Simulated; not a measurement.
Run report: Ti$_{26}$O$_{27}$ (charge −1), single-point calculation (part 1 of 4)

Ti$_{26}$O$_{27}$ (defect cell, 53 atoms in the cell, total charge −1), computed with DFT PBE, scalar-relativistic, plane waves, PAW, spin-polarised.

The structure derives from an entry of the Crystallography Open Database.

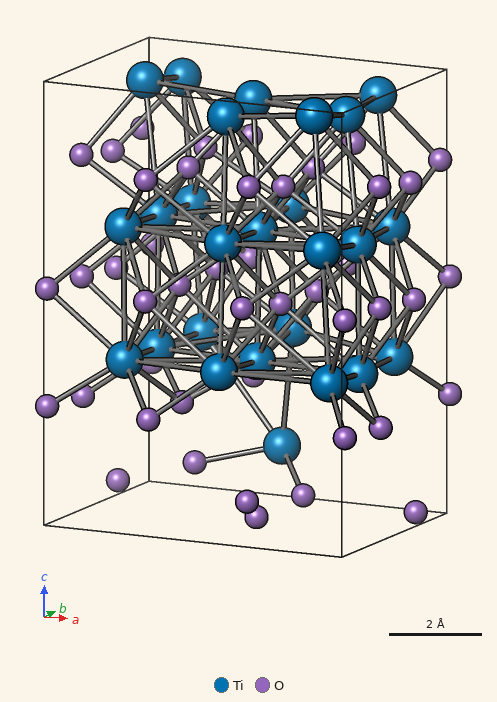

Fig. 1: The structure as given in the input (ball-and-stick view of the cell of the calculation, seen slightly off an axis). An atom can appear more than once, as a periodic image.

Input file:
```yaml
crystal:
  lattice:
    - [9.093, 0.0, 0.0]
    - [-4.5465, 7.874769, 0.0]
    - [0.0, 0.0, 9.7131]
  atoms:
    - { symbol: Ti, position: [0.2376333256, 0.0952043121, 0.3807831744] }
    - { symbol: Ti, position: [0.2306796993, 0.1024599905, 0.6798427841] }
    - { symbol: Ti, position: [0.1690493572, 0.4835407148, -0.032831711] }
    - { symbol: Ti, position: [0.2341541026, 0.409644854, 0.3761658232] }
    - { symbol: Ti, position: [0.233242571, 0.4338235797, 0.6737136533] }
    - { symbol: Ti, position: [0.1937664164, 0.771163462, -0.0519588269] }
    - { symbol: Ti, position: [0.2579110653, 0.773435984, 0.3777917478] }
    - { symbol: Ti, position: [0.2267895906, 0.768869499, 0.6652956708] }
    - { symbol: Ti, position: [0.5617329313, 0.1394016288, -0.0519992943] }
    - { symbol: Ti, position: [0.5613788144, 0.0764887312, 0.3780637734] }
    - { symbol: Ti, position: [0.5643168968, 0.10630041, 0.6654058011] }
    - { symbol: Ti, position: [0.5283970682, 0.4946606379, -0.0503246943] }
    - { symbol: Ti, position: [0.5645346155, 0.4282659008, 0.3681826212] }
    - { symbol: Ti, position: [0.5686172146, 0.4365385878, 0.661967702] }
    - { symbol: Ti, position: [0.5080086897, 0.8256210216, 0.1340954149] }
    - { symbol: Ti, position: [0.5659387636, 0.7671741548, 0.4092695103] }
    - { symbol: Ti, position: [0.5542753987, 0.7787485262, 0.6849444785] }
    - { symbol: Ti, position: [0.8496986254, 0.1643440741, -0.0328269275] }
    - { symbol: Ti, position: [0.9229791946, 0.0989472935, 0.3765830943] }
    - { symbol: Ti, position: [0.8992975034, 0.0998613805, 0.6738870868] }
    - { symbol: Ti, position: [0.8419308656, 0.4910010321, -0.0632317593] }
    - { symbol: Ti, position: [0.910525833, 0.4199161603, 0.3649099906] }
    - { symbol: Ti, position: [0.9014724287, 0.431730836, 0.6546324371] }
    - { symbol: Ti, position: [0.8384396816, 0.8045893304, -0.0502314586] }
    - { symbol: Ti, position: [0.905325718, 0.7683752037, 0.3682189447] }
    - { symbol: Ti, position: [0.8966996395, 0.7645304984, 0.6619662741] }
    - { symbol: O, position: [0.0175754748, -0.0195115103, 0.2717314164], spin: 0.5 }
    - { symbol: O, position: [0.0132218179, -0.0083748163, 0.5351779681] }
    - { symbol: O, position: [-0.0116710816, -0.0307687564, 0.7983610142], spin: 0.5 }
    - { symbol: O, position: [0.0203562912, 0.3134019595, 0.2619330233] }
    - { symbol: O, position: [0.0151767579, 0.3175328278, 0.5305247688] }
    - { symbol: O, position: [0.0123431477, 0.3209656944, 0.8037065012] }
    - { symbol: O, position: [-0.0131965469, 0.7415216867, 0.0271016764] }
    - { symbol: O, position: [0.0124909988, 0.6523577334, 0.5164423145] }
    - { symbol: O, position: [0.0028850371, 0.6459799884, 0.7798404374] }
    - { symbol: O, position: [0.3595421367, -0.0254452225, 0.2667404], spin: 0.5 }
    - { symbol: O, position: [0.3436441165, -0.0104535744, 0.5299938656] }
    - { symbol: O, position: [0.3468001023, -0.0134345895, 0.8043587386], spin: 0.5 }
    - { symbol: O, position: [0.3525264758, 0.315181844, 0.2716315935], spin: 0.5 }
    - { symbol: O, position: [0.3416768239, 0.3199759997, 0.535046123] }
    - { symbol: O, position: [0.3638460343, 0.3447828634, 0.7983208635], spin: 0.5 }
    - { symbol: O, position: [0.2685448155, 0.6740649931, 0.0943036795] }
    - { symbol: O, position: [0.3459830967, 0.6627647927, 0.5383091008] }
    - { symbol: O, position: [0.3122339314, 0.6527876069, 0.8093164534] }
    - { symbol: O, position: [0.6592057936, 0.0646146273, 0.0942128702] }
    - { symbol: O, position: [0.6707089566, -0.0127542105, 0.5385196963] }
    - { symbol: O, position: [0.6805216614, 0.0210428838, 0.8094199423] }
    - { symbol: O, position: [0.5914938874, 0.3464330998, 0.0269042475] }
    - { symbol: O, position: [0.6814773848, 0.3202421372, 0.5161762284] }
    - { symbol: O, position: [0.6871961972, 0.3303116427, 0.7797798582] }
    - { symbol: O, position: [0.6180656095, 0.7153110017, 0.0409617288] }
    - { symbol: O, position: [0.6890059198, 0.6439339064, 0.513519167] }
    - { symbol: O, position: [0.6695831164, 0.6635662381, 0.7883759245] }
magnetization:
  spin_polarized: true
total_charge: -1
basis:
  ecutwfc: 420
  fft_grid_basis: typed
kpoints:
  mp_grid: { grid: [3, 3, 1] }
hamiltonian:
  xc: pbe
  pseudopotentials: { kind: paw }
scf:
  occupations: { method: gaussian, width: 0.05 }
output:
  forces: true
  stress: false
  eigenvalues: true
  bader: true
  write_density: true
  volumetric_format: npy
  populations: true
```

Hardware: 8 threads of Intel Xeon (Granite Rapids), 32 GiB of memory available, shared host.

Launched with:
```bash
dft run input.yaml --threads 8 --pin off --max-ram 16384MiB --backend cpu --events-out ev --progress --plain --runs-dir out
```

What the program printed:
```
Engine: dft, x86_64-unknown-linux-gnu
Pseudopotentials: kind: paw
Pseudopotential: Ti, paw, valence charge 12, recommended cutoff 420 eV (normal), Ti.paw
Pseudopotential: O, paw, valence charge 6, recommended cutoff 420 eV (normal), O.paw
Functional definition: PBE
  parameter kappa = 0.804
  parameter beta = 0.06672455060314922
  exchange = pbe_x(kappa = kappa, mu = beta*pi^2/3)
  correlation = pbe_c(beta = beta)
Crystal: 53 atoms, lattice volume = 695.509 Å³
Basis set: ecut = 420 eV, 13581 PW (Γ), exchange–correlation on 128×128×144 points (8 copies of the dense FFT grid, shifted against one another)
Bands: 292, of which v1, the nominal top of the filled ones, is band 238 counted from 1 (237 counted from 0)
Symmetry: 1 space group operations
Space group: P1 (ITA 1), of the structure as read, at distance tolerance 8.9e-5 Å
Magnetic group: BNS 1.1 (UNI 1), of the structure as read, at distance tolerance 8.9e-5 Å
k-points: 5 of 9 (time reversal used)
Non-local potential: Ti, projectors of the file, l = 0: 3, l = 1: 2, l = 2: 3, l = 3: 1
Non-local potential: O, projectors of the file, l = 0: 2, l = 1: 2, l = 2: 1
PAW form: soft (Blöchl's): semilocal exchange-correlation on the pseudo side does not see the compensation charge
PAW one-centre angular grid: Ti, 590 points (default); XC on 64 Gauss nodes
PAW one-centre angular grid: O, 110 points (default); XC on 64 Gauss nodes
Initial density: superposition of atomic densities (chi_scale 0.1, normalization cell, long waves kept (reshape's long-wave potential 0.62 eV rms))
Starting moments: Σ|m| = 3 μB on 6 of 53 sites
Initial wavefunctions: pseudopotential atomic-orbital guess
Functional: x = pbe(κ = 0.804, μ = 0.2195149727645171), c = pbe(β = 0.06672455060314922)
```

Run time: the run behind this (53 atoms in its input) took 4.7 min of wall time on 8 threads of Intel Xeon 6975P-C (Granite Rapids). The machine was shared with other jobs. The program was a development build.
